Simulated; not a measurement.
**Charge state +4 of Sb_i (4-fold void) in Li5SbO5 (C2/m)**

One charge state (+4) of a self-interstitial in Li5SbO5 (C2/m), run in a cell of 88 host atoms with 1 Sb put in.

Calculated with an electronic-structure code; plane-wave PAW DFT, PBEsol; relaxation and single points of a defect supercell at fixed charge in a uniform background.

## 1. Set-up

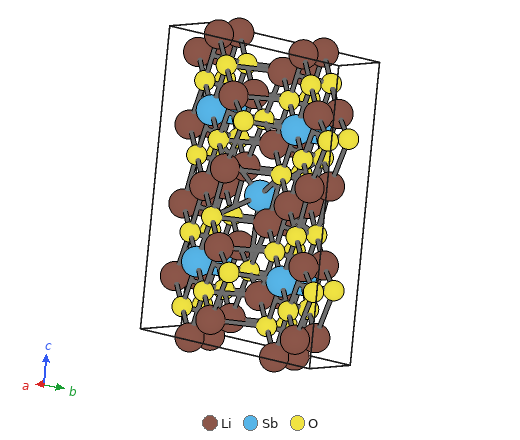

The cell as given, slightly off an axis (lithium brown, antimony blue, oxygen yellow). Some periodic images of atoms are drawn too.

The cell holds 89 atoms: 40 Li, 9 Sb and 40 O. Its edges and angles: a = 10.478 Å, b = 10.478 Å, c = 11.601 Å, α = 107.4°, β = 107.4°, γ = 45.2°. It derives from Li5SbO5 (space group C2/m). Nearest the centre at fractional (0.275, 0.275, 0.252): Sb89 at 0.00 Å, Li5 at 2.06 Å, Li3 at 2.07 Å, Li46 at 2.07 Å, Li24 at 2.07 Å, Li4 at 2.57 Å, O54 at 2.65 Å, O32 at 2.65 Å. The cell carries charge +4.

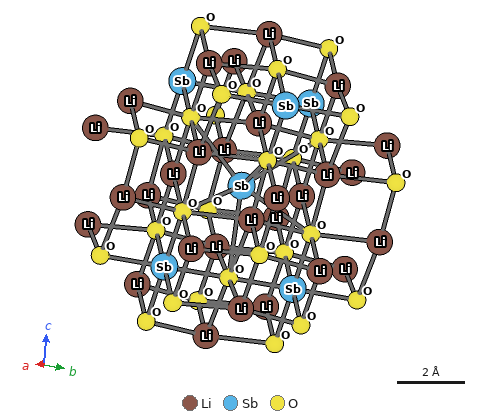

The atoms within 5 Å of the centre.

Screening for the image-charge correction: ε∞ = (3.28, 3.42, 3.24), ε0 = principal values (10.17, 11.71, 14.19), from a response run on this crystal (DFPT, PBEsol) at that run's own cell.

The cell's shortest repeat is 8.1 Å.

The total moment is held at 1 μB.

## 2. Relaxing the atoms, PBEsol

Random displacements of about 0.05 Å break the site symmetry at the start, so that the relaxation can reach a distorted minimum if there is one. Forces are taken at one point at (¼, ¼, ¼). The cell holds 4 electrons fewer than the neutral one, with a uniform background that keeps it neutral on the whole. The electron count is odd, so at least one spin is unpaired; this run locks the moment at 1 μB.

File qp4_M1.relax/input.yaml:

```yaml
crystal:
  lattice:
    - [9.67252098, -4.02857631, -0.00426999]
    - [9.67252098, 4.02857631, -0.00426999]
    - [-3.76185093, 0.0, 10.97365032]
  atoms:
    - { symbol: Li, position: [0.14416166, 0.14416166, 0.32854629] }
    - { symbol: Li, position: [0.0, 0.0, 0.25] }
    - { symbol: Li, position: [0.34427385, 0.34427385, 0.43001391] }
    - { symbol: Li, position: [0.15572615, 0.15572615, 0.06998609] }
    - { symbol: Li, position: [0.35583834, 0.35583834, 0.17145371] }
    - { symbol: Sb, position: [0.0, 0.0, 0.0] }
    - { symbol: O, position: [0.07251339, 0.07251339, 0.41288109] }
    - { symbol: O, position: [0.25, 0.25, 0.0] }
    - { symbol: O, position: [0.42104472, 0.42104472, 0.34073076] }
    - { symbol: O, position: [0.07895528, 0.07895528, 0.15926924] }
    - { symbol: O, position: [0.42748661, 0.42748661, 0.08711891] }
    - { symbol: Li, position: [0.14416166, 0.14416166, 0.82854629] }
    - { symbol: Li, position: [0.0, 0.0, 0.75] }
    - { symbol: Li, position: [0.34427385, 0.34427385, 0.93001391] }
    - { symbol: Li, position: [0.15572615, 0.15572615, 0.56998609] }
    - { symbol: Li, position: [0.35583834, 0.35583834, 0.67145371] }
    - { symbol: Sb, position: [0.0, 0.0, 0.5] }
    - { symbol: O, position: [0.07251339, 0.07251339, 0.91288109] }
    - { symbol: O, position: [0.25, 0.25, 0.5] }
    - { symbol: O, position: [0.42104472, 0.42104472, 0.84073076] }
    - { symbol: O, position: [0.07895528, 0.07895528, 0.65926924] }
    - { symbol: O, position: [0.42748661, 0.42748661, 0.58711891] }
    - { symbol: Li, position: [0.14416166, 0.64416166, 0.32854629] }
    - { symbol: Li, position: [0.0, 0.5, 0.25] }
    - { symbol: Li, position: [0.34427385, 0.84427385, 0.43001391] }
    - { symbol: Li, position: [0.15572615, 0.65572615, 0.06998609] }
    - { symbol: Li, position: [0.35583834, 0.85583834, 0.17145371] }
    - { symbol: Sb, position: [0.0, 0.5, 0.0] }
    - { symbol: O, position: [0.07251339, 0.57251339, 0.41288109] }
    - { symbol: O, position: [0.25, 0.75, 0.0] }
    - { symbol: O, position: [0.42104472, 0.92104472, 0.34073076] }
    - { symbol: O, position: [0.07895528, 0.57895528, 0.15926924] }
    - { symbol: O, position: [0.42748661, 0.92748661, 0.08711891] }
    - { symbol: Li, position: [0.14416166, 0.64416166, 0.82854629] }
    - { symbol: Li, position: [0.0, 0.5, 0.75] }
    - { symbol: Li, position: [0.34427385, 0.84427385, 0.93001391] }
    - { symbol: Li, position: [0.15572615, 0.65572615, 0.56998609] }
    - { symbol: Li, position: [0.35583834, 0.85583834, 0.67145371] }
    - { symbol: Sb, position: [0.0, 0.5, 0.5] }
    - { symbol: O, position: [0.07251339, 0.57251339, 0.91288109] }
    - { symbol: O, position: [0.25, 0.75, 0.5] }
    - { symbol: O, position: [0.42104472, 0.92104472, 0.84073076] }
    - { symbol: O, position: [0.07895528, 0.57895528, 0.65926924] }
    - { symbol: O, position: [0.42748661, 0.92748661, 0.58711891] }
    - { symbol: Li, position: [0.64416166, 0.14416166, 0.32854629] }
    - { symbol: Li, position: [0.5, 0.0, 0.25] }
    - { symbol: Li, position: [0.84427385, 0.34427385, 0.43001391] }
    - { symbol: Li, position: [0.65572615, 0.15572615, 0.06998609] }
    - { symbol: Li, position: [0.85583834, 0.35583834, 0.17145371] }
    - { symbol: Sb, position: [0.5, 0.0, 0.0] }
    - { symbol: O, position: [0.57251339, 0.07251339, 0.41288109] }
    - { symbol: O, position: [0.75, 0.25, 0.0] }
    - { symbol: O, position: [0.92104472, 0.42104472, 0.34073076] }
    - { symbol: O, position: [0.57895528, 0.07895528, 0.15926924] }
    - { symbol: O, position: [0.92748661, 0.42748661, 0.08711891] }
    - { symbol: Li, position: [0.64416166, 0.14416166, 0.82854629] }
    - { symbol: Li, position: [0.5, 0.0, 0.75] }
    - { symbol: Li, position: [0.84427385, 0.34427385, 0.93001391] }
    - { symbol: Li, position: [0.65572615, 0.15572615, 0.56998609] }
    - { symbol: Li, position: [0.85583834, 0.35583834, 0.67145371] }
    - { symbol: Sb, position: [0.5, 0.0, 0.5] }
    - { symbol: O, position: [0.57251339, 0.07251339, 0.91288109] }
    - { symbol: O, position: [0.75, 0.25, 0.5] }
    - { symbol: O, position: [0.92104472, 0.42104472, 0.84073076] }
    - { symbol: O, position: [0.57895528, 0.07895528, 0.65926924] }
    - { symbol: O, position: [0.92748661, 0.42748661, 0.58711891] }
    - { symbol: Li, position: [0.64416166, 0.64416166, 0.32854629] }
    - { symbol: Li, position: [0.5, 0.5, 0.25] }
    - { symbol: Li, position: [0.84427385, 0.84427385, 0.43001391] }
    - { symbol: Li, position: [0.65572615, 0.65572615, 0.06998609] }
    - { symbol: Li, position: [0.85583834, 0.85583834, 0.17145371] }
    - { symbol: Sb, position: [0.5, 0.5, 0.0] }
    - { symbol: O, position: [0.57251339, 0.57251339, 0.41288109] }
    - { symbol: O, position: [0.75, 0.75, 0.0] }
    - { symbol: O, position: [0.92104472, 0.92104472, 0.34073076] }
    - { symbol: O, position: [0.57895528, 0.57895528, 0.15926924] }
    - { symbol: O, position: [0.92748661, 0.92748661, 0.08711891] }
    - { symbol: Li, position: [0.64416166, 0.64416166, 0.82854629] }
    - { symbol: Li, position: [0.5, 0.5, 0.75] }
    - { symbol: Li, position: [0.84427385, 0.84427385, 0.93001391] }
    - { symbol: Li, position: [0.65572615, 0.65572615, 0.56998609] }
    - { symbol: Li, position: [0.85583834, 0.85583834, 0.67145371] }
    - { symbol: Sb, position: [0.5, 0.5, 0.5] }
    - { symbol: O, position: [0.57251339, 0.57251339, 0.91288109] }
    - { symbol: O, position: [0.75, 0.75, 0.5] }
    - { symbol: O, position: [0.92104472, 0.92104472, 0.84073076] }
    - { symbol: O, position: [0.57895528, 0.57895528, 0.65926924] }
    - { symbol: O, position: [0.92748661, 0.92748661, 0.58711891] }
    - { symbol: Sb, position: [0.275317, 0.275317, 0.25163] }
  host:
    repeats: [2, 2, 2]
    atoms:
      - { symbol: Li, position: [0.28832333, 0.28832333, 0.65709259] }
      - { symbol: Li, position: [0.0, 0.0, 0.5] }
      # ... 9 more atoms of the perfect host
total_charge: 4
basis:
  ecutwfc: 420
  xc_grid: 2
hamiltonian:
  xc: pbesol
kpoints:
  mp_grid: { grid: [1, 1, 1], shift: [0.25, 0.25, 0.25] }
magnetization:
  spin_polarized: true
  initial_magnetization: 1
  spin_locking: { lock_magnetization: hard }
scf:
  occupations: { method: fixed }
  max_iter: 80
output:
  forces: true
  charged_corrections:
    epsilon: [3.28, 3.42, 3.24]
    static_epsilon: [[14.06, 0.0, 0.71], [0.0, 11.71, 0.0], [0.71, 0.0, 10.3]]
    defect_position: [0.275317, 0.275317, 0.25163]
relax:
  f_tol: 0.02
  max_steps: 80
  random_displacement: { amplitude: 0.05, seed: 2345 }
checkpoint:
  write: "../qp4_M1.relax.run"
  compress: false
  write_wavefunctions: true
  write_every: 100000
```

On the command line:

```bash
$ dft run input.yaml --threads 4 --pin off --max-ram 7536MiB --backend cpu --events-out ev --progress --plain --runs-dir out
```

Numbers of over 12 decimals in the logs are rounded to 6 here.

The program printed:

```text
[... repeated set-up lines and file paths are left out, and long positions are rounded to six places ...]
Engine: dft, x86_64-unknown-linux-gnu
Pseudopotentials: kind: paw
Pseudopotential: Li, paw, valence charge 3, recommended cutoff 420 eV (normal), Li.paw
Pseudopotential: Sb, paw, valence charge 15, recommended cutoff 420 eV (normal), Sb.paw
Pseudopotential: O, paw, valence charge 6, recommended cutoff 420 eV (normal), O.paw
Functional definition: PBEsol
  exchange = pbesol_x
  correlation = pbesol_c
Crystal: 89 atoms, lattice volume = 855.080 Å³
Basis set: ecut = 420 eV, 16739 PW (Γ), exchange–correlation on 144×144×160 points (8 copies of the dense FFT grid, shifted against one another)
Bands: 335, of which v1, the nominal top of the filled ones, is band 246 counted from 1 (245 counted from 0)
Symmetry: 1 space group operations
k-points: 1
Non-local potential: Li, projectors of the file, l = 0: 3, l = 1: 2, l = 2: 1
Non-local potential: Sb, projectors of the file, l = 0: 2, l = 1: 2, l = 2: 2, l = 3: 2
Non-local potential: O, projectors of the file, l = 0: 2, l = 1: 2, l = 2: 1
PAW form: soft (Blöchl's): semilocal exchange-correlation on the pseudo side does not see the compensation charge
PAW frozen core: Sb, regenerated for the run's functional, and the local potential with it (the file was generated under x = pbe(κ = 0.804, μ = 0.219515), c = pbe(β = 0.066725))
PAW frozen core: O, regenerated for the run's functional, and the local potential with it (the file was generated under x = pbe(κ = 0.804, μ = 0.219515), c = pbe(β = 0.066725))
PAW one-centre angular grid: Li, 110 points (default); XC on 64 Gauss nodes
PAW one-centre angular grid: Sb, 590 points (default); XC on 64 Gauss nodes
PAW one-centre angular grid: O, 110 points (default); XC on 64 Gauss nodes
Initial density: superposition of atomic densities (chi_scale 0.1, normalization cell, long waves kept (reshape's long-wave potential 0.40 eV rms))
Starting moments: Σ|m| = 1 μB on 89 of 89 sites
Initial wavefunctions: pseudopotential atomic-orbital guess
Functional: x = pbesol(κ = 0.804, μ = 0.123457), c = pbesol(β = 0.046)
SCF iter   1: F=—  HF=-88330.495612 eV  |F-HF|=—  |Δ(HF+E_count)|=         —  Δρ=4.77e-2 (↑4.73e-2 ↓4.77e-2)  dr2=1.11e2  dr2_m=7.85e-2  M=1.000 μB ∫|m|=1.022 μB  β_m=0.30  ethr=3.10e-3  ⟨swp⟩=4.0  Hψ=1962  notcnv=0  defer=174
preconditioner: auto → Resta (q_TF=auto, 2.487 Å⁻¹)  ε∞=3.2  [insulator: Δε(μ)=0.036 eV  Ē_g=15.484 eV  n_scr=214 (ndim 8)  ℏωp=22.8 eV  f_vac=0.000  ε∞_Penn≈3.2]
spin=Collinear: Resta preconditioning applied to the charge; magnetization (m = ρ↑ − ρ↓) channel mixes plain (no charge-response kernel on spin).
SCF iter   2: F=—  HF=-88318.349637 eV  |F-HF|=—  |Δ(HF+E_count)|=    1.21e1  Δρ=3.43e-2 (↑3.18e-2 ↓3.43e-2)  dr2=3.39e1  dr2_m=2.88e-1  M=1.000 μB ∫|m|=1.062 μB  β_m=0.34  ethr=3.10e-3  ⟨swp⟩=3.0  Hψ=1107  notcnv=0  defer=175
SCF iter   3: F=—  HF=-88312.413585 eV  |F-HF|=—  |Δ(HF+E_count)|=    5.94e0  Δρ=2.19e-2 (↑1.94e-2 ↓2.19e-2)  dr2=1.18e1  dr2_m=2.40e-1  M=1.000 μB ∫|m|=1.100 μB  β_m=0.46  ethr=3.10e-3  ⟨swp⟩=2.0  Hψ=984  notcnv=0  defer=174
SCF iter   4: F=—  HF=-88310.676237 eV  |F-HF|=—  |Δ(HF+E_count)|=    1.74e0  Δρ=1.82e-2 (↑1.11e-2 ↓1.82e-2)  dr2=8.85e0  dr2_m=2.59e-1  M=1.000 μB ∫|m|=1.160 μB  β_m=0.46  ethr=2.40e-3  ⟨swp⟩=2.0  Hψ=799  notcnv=0  defer=172
SCF iter   5: F=—  HF=-88309.660596 eV  |F-HF|=—  |Δ(HF+E_count)|=    1.02e0  Δρ=9.56e-3 (↑5.26e-3 ↓9.56e-3)  dr2=2.61e0  dr2_m=8.10e-2  M=1.000 μB ∫|m|=1.152 μB  β_m=0.42  ethr=1.80e-3  ⟨swp⟩=2.0  Hψ=706  notcnv=0  defer=172
SCF iter   6: F=—  HF=-88309.396284 eV  |F-HF|=—  |Δ(HF+E_count)|=   2.64e-1  Δρ=8.15e-3 (↑2.23e-3 ↓8.15e-3)  dr2=1.27e0  dr2_m=1.26e-1  M=1.000 μB ∫|m|=1.173 μB  β_m=0.45  ethr=5.31e-4  ⟨swp⟩=2.0  Hψ=741  notcnv=0  defer=175
SCF iter   7: F=—  HF=-88309.427608 eV  |F-HF|=—  |Δ(HF+E_count)|=   3.13e-2  Δρ=6.00e-3 (↑2.15e-3 ↓6.00e-3)  dr2=7.83e-1  dr2_m=5.73e-2  M=1.000 μB ∫|m|=1.170 μB  β_m=0.43  ethr=2.58e-4  ⟨swp⟩=1.5  Hψ=687  notcnv=0  defer=171
SCF iter   8: F=—  HF=-88309.409640 eV  |F-HF|=—  |Δ(HF+E_count)|=   1.80e-2  Δρ=4.61e-3 (↑1.20e-3 ↓4.61e-3)  dr2=4.47e-1  dr2_m=3.76e-2  M=1.000 μB ∫|m|=1.164 μB  β_m=0.54  ethr=1.59e-4  ⟨swp⟩=1.5  Hψ=503  notcnv=0  defer=171
SCF iter   9: F=—  HF=-88309.420986 eV  |F-HF|=—  |Δ(HF+E_count)|=   1.13e-2  Δρ=2.84e-3 (↑6.76e-4 ↓2.84e-3)  dr2=1.42e-1  dr2_m=1.48e-2  M=1.000 μB ∫|m|=1.155 μB  β_m=0.47  ethr=9.10e-5  ⟨swp⟩=1.5  Hψ=504  notcnv=0  defer=172
SCF iter  10: F=—  HF=-88309.424176 eV  |F-HF|=—  |Δ(HF+E_count)|=   3.19e-3  Δρ=1.69e-3 (↑4.16e-4 ↓1.69e-3)  dr2=5.15e-2  dr2_m=5.51e-3  M=1.000 μB ∫|m|=1.154 μB  β_m=0.45  ethr=2.90e-5  ⟨swp⟩=2.0  Hψ=510  notcnv=0  defer=171
SCF iter  11: F=—  HF=-88309.427480 eV  |F-HF|=—  |Δ(HF+E_count)|=   3.30e-3  Δρ=6.48e-4 (↑2.19e-4 ↓6.48e-4)  dr2=8.05e-3  dr2_m=7.36e-4  M=1.000 μB ∫|m|=1.152 μB  β_m=0.44  ethr=1.05e-5  ⟨swp⟩=2.0  Hψ=722  notcnv=0  defer=172
SCF iter  12: F=—  HF=-88309.428729 eV  |F-HF|=—  |Δ(HF+E_count)|=   1.25e-3  Δρ=9.39e-4 (↑1.22e-4 ↓9.39e-4)  dr2=1.44e-2  dr2_m=1.70e-3  M=1.000 μB ∫|m|=1.154 μB  β_m=0.45  ethr=1.64e-6  ⟨swp⟩=2.0  Hψ=757  notcnv=0  defer=171
[...]
relax step  18: F+E_penalty+E_count = -88318.08217685 eV  Δ(F+E_penalty+E_count) = -1.229e-2 eV  max|allowed force component| = 1.066e-1 eV/Å  Δτ_max = 0.2000 Å  (20 SCF iters, dr2 threshold 1.30e-5 eV, accepted)
relax step  19: F+E_penalty+E_count = -88318.08799367 eV  Δ(F+E_penalty+E_count) = -5.817e-3 eV  max|allowed force component| = 2.147e-1 eV/Å  Δτ_max = 0.0424 Å  (16 SCF iters, dr2 threshold 3.50e-6 eV, accepted)
relax step  20: F+E_penalty+E_count = -88318.09261768 eV  Δ(F+E_penalty+E_count) = -4.624e-3 eV  max|allowed force component| = 4.868e-2 eV/Å  Δτ_max = 0.0156 Å  (15 SCF iters, dr2 threshold 1.42e-5 eV, accepted)
relax step  21: F+E_penalty+E_count = -88318.09313276 eV  Δ(F+E_penalty+E_count) = -5.151e-4 eV  max|allowed force component| = 3.344e-2 eV/Å  Δτ_max = 0.0084 Å  (16 SCF iters, accepted)
relax step  22: F+E_penalty+E_count = -88318.09329237 eV  Δ(F+E_penalty+E_count) = -1.596e-4 eV  max|allowed force component| = 2.006e-2 eV/Å  Δτ_max = 0.0056 Å  (12 SCF iters, accepted)
[...]
relax step  23: F+E_penalty+E_count = -88318.09334822 eV  Δ(F+E_penalty+E_count) = -5.585e-5 eV  max|allowed force component| = 3.723e-3 eV/Å  Δτ_max = 0.0029 Å  (12 SCF iters, accepted)
NSCF: frozen V_eff on 1 k-points
the band table was solved once a step of the walk had ended and its energy, with any forces and stress, was formed, with the checks that follow a solve (3105 applications of the Hamiltonian). They found nothing against the state; [...]
SCF converged after 12 iterations
Stability checked in part: among states of this total moment the steps that led to this state did not find it unstable. No probe was made; neither looks for a lower state of another moment (fixed_total_moment; see scf.lower_state_search)
Magnetization: 1.0000 μB (246.0000 up, 245.0000 down)
Absolute magnetization: 1.1306 μB (∫|ρ↑−ρ↓|, with the PAW one-centre terms)
Spin contamination: 0.0006 ħ² per cell (⟨S²⟩ above its minimum at these occupations)
Per-site moments (μB) at R_I (Å): [(-0.000137258, 0.773047), (-3.095365362635968e-5, 0.796890), (-0.000111911, 0.773064), [... 86 left out ...]
Free energy (F): -88318.093348 eV
Harris-Foulkes:  -88318.093348 eV  (|F-HF|=2.76e-10)
Internal energy: -88318.093348 eV  (E = F + TS)
E sigma→0 (E₀):  -88318.093348 eV
Fermi energy:    5.339693 (↑ 5.306937, ↓ 5.339693) eV
--- Per-component energies (eV) ---
  E_band       = -5125.754651
  E_kinetic    = 9795.155225
  E_local      = -37219.986125  (includes V_loc(G=0)·N_el)
  E_nonlocal   = 3961.510117
  E_hartree    = 14993.678990
  E_xc         = -4585.516787
  E_vxc        = -5176.631925  (∫ρ·V_xc dr)
  E_paw        = -47453.187848  (= ΣΔE_a)
  E_vpaw       = -6473.258356  (= ΣTr[D̂ρ^β])
  E_aug_tail   = 0.097934  (compensation charges beyond the density's cutoff)
  E_ewald      = -27814.243083
  E_core_change = 4.398229  (= ΣΔE_core)
  E_smearing   = -0.000000  (= −TS)
  E_closure    = 0.000000  (closes the sum)
  E_deformation_potential = 68.013478  (in the stress; not in F)
  Σ components = -88318.093348   (vs F -88318.093348, Δ=0.00e0)
--- Forces (eV/Å), atoms counted from 1 ---
  atom   1  Li    -0.00029825    -0.00145718     0.00015268
  atom   2  Li    -0.00007706    -0.00013010    -0.00067226
  atom   3  Li     0.00093940    -0.00092646     0.00186999
  atom   4  Li    -0.00073169    -0.00103399    -0.00053584
  atom   5  Li     0.00086290     0.00007328     0.00043967
  [... 3 atoms left out ...]
  atom   9  O     -0.00100407     0.00035466    -0.00076888
  [... 14 atoms left out ...]
  atom  24  Li    -0.00082943     0.00104496     0.00005634
  [... 7 atoms left out ...]
  atom  32  O      0.00068521    -0.00122616     0.00158619
  [... 13 atoms left out ...]
  atom  46  Li     0.00006136    -0.00059163    -0.00060278
  [... 4 atoms left out ...]
  atom  51  O     -0.00045116    -0.00028559     0.00011754
  [... 2 atoms left out ...]
  atom  54  O      0.00023452    -0.00055293     0.00058912
  [... 34 atoms left out ...]
  atom  89  Sb     0.00309274     0.00230216    -0.00216856
  max |Σ_I F_I| component: 5.70e-6 eV/Å
--- Charged-cell corrections in eV (Makov–Payne, q = +4.000 e, ε = [[14.060, 0.000, 0.710], [0.000, 11.710, 0.000], [0.710, 0.000, 10.300]]) ---
  F (periodic)     = -88318.093348  (uncorrected; the corrections below are reported, never added to it)
  E_corr1          = +2.786004  (monopole, q²α_M/2ε̄L, of the cell on which ε is isotropic)
  F Makov-Payne    = -88315.307344  (F + E_corr1; no measured alignment; for a localised charge, not one spread in a band: unchecked)
  no potential alignment in this run, which stands beside a crystal: run the host's input off dft write-host-input, and read the two finished runs by dft place-levels (neither reads a slab, a wire or a sheet, whose cell leaves a vacuum)
--- Band table (eV) ---
  k-point 0 ↑: bands = ["-38.2973", "-37.0449", "-36.8715", "-36.7914", [... 327 left out ...] "17.5425", "17.6490", "17.6779", "17.7647"]
  k-point 0 ↓: bands = ["-38.2975", "-37.0447", "-36.8717", "-36.7917", [... 327 left out ...] "17.5490", "17.6564", "17.6860", "17.7717"]
--- Relaxed structure (23 steps of the walk, 22 accepted, 0 SCFs on fresh bases) ---
  F+E_penalty+E_count = -88318.09334822 eV   max|allowed force component| = 3.723e-3 eV/Å
  atoms:
    - { symbol: Li, position: [0.147078, 0.125629, 0.323370] }
    - { symbol: Li, position: [-0.000363, -0.005151, 0.251378] }
    - { symbol: Li, position: [0.369550, 0.329707, 0.445916] }
    - { symbol: Li, position: [0.178782, 0.126299, 0.057912] }
    - { symbol: Li, position: [0.383392, 0.349027, 0.173635] }
    [... 3 atoms left out ...]
    - { symbol: O, position: [0.426355, 0.413655, 0.344024] }
    [... 14 atoms left out ...]
    - { symbol: Li, position: [-0.228745, 0.611573, 0.252351] }
    [... 7 atoms left out ...]
    - { symbol: O, position: [0.101641, 0.556023, 0.164436] }
    [... 13 atoms left out ...]
    - { symbol: Li, position: [0.487954, 0.016563, 0.248321] }
    [... 4 atoms left out ...]
    - { symbol: O, position: [0.574542, 0.071103, 0.413701] }
    [... 2 atoms left out ...]
    - { symbol: O, position: [0.577737, 0.085919, 0.157502] }
    [... 34 atoms left out ...]
    - { symbol: Sb, position: [0.134378, 0.379259, 0.248240] }
```

Elapsed: 15 min, on 4 threads of AMD EPYC 7R32 (Zen 2), shared host; peak memory 3.4 GiB; 57 min of CPU time.

[end of part 1 of 2]

[Logs are printed without paths, hosts, clocks, repeated set-up lines and the standing remarks that a program may print on its own settings, such as how far it seeks lower states.]

[Hosts, paths, dates, database ids (printed as entryN), source tags and the programs' standing remarks are cut or masked in the printed files.]

[A defect's name tells the site on which it was built; relaxed atoms can leave that site.]

[For some hosts the program warned that the k-mesh of the response run may be too coarse for force constants and the static dielectric constant; such warnings are not shown here.]
